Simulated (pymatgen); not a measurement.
# CdC₂H₆O₇: powder lines when the lattice is scaled

CdC₂H₆O₇ in the triclinic space group P1; a = 6.159 Å, b = 6.758 Å, c = 8.633 Å, α = 72.7°, β = 73.1° and γ = 78.9° (computed by DFT). Kinematic patterns for Mo Kα radiation (0.7107 Å), computed for this cell and for copies with all axes scaled by −1.0 % and +1.0 %.

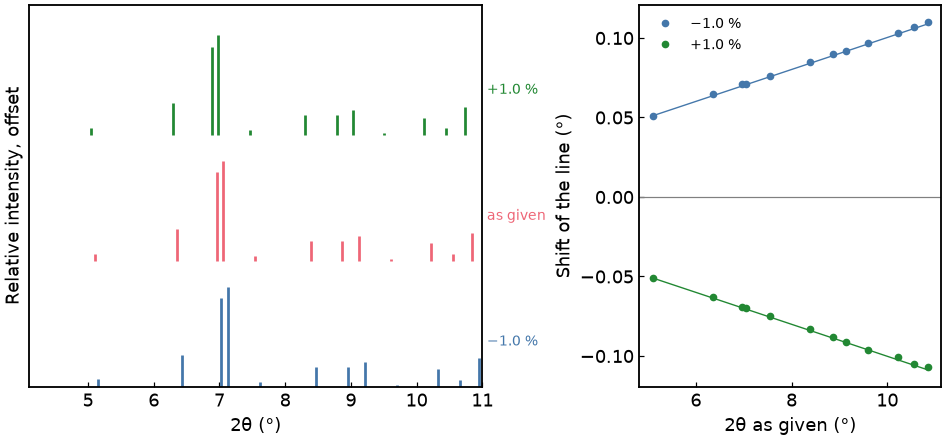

When every axis shrinks by 1.0 %, (001) at 5.10° moves by 0.05° and (102) at 10.84° by 0.11°. Differentiating Bragg's law gives Δ(2θ) = −2 tan θ · Δd/d (the curves on the right), so the same strain shifts lines at high angles most. That's why lattice constants are best taken from them. The structure is taken as given: this run doesn't tell whether it is the form that the compound takes at room conditions.

Run times and hardware (pymatgen, X-ray powder pattern, CdH6C2O7): 3 runs, 2.2 to 2.3 s each, on 1 thread of Arm Neoverse N1, shared host.
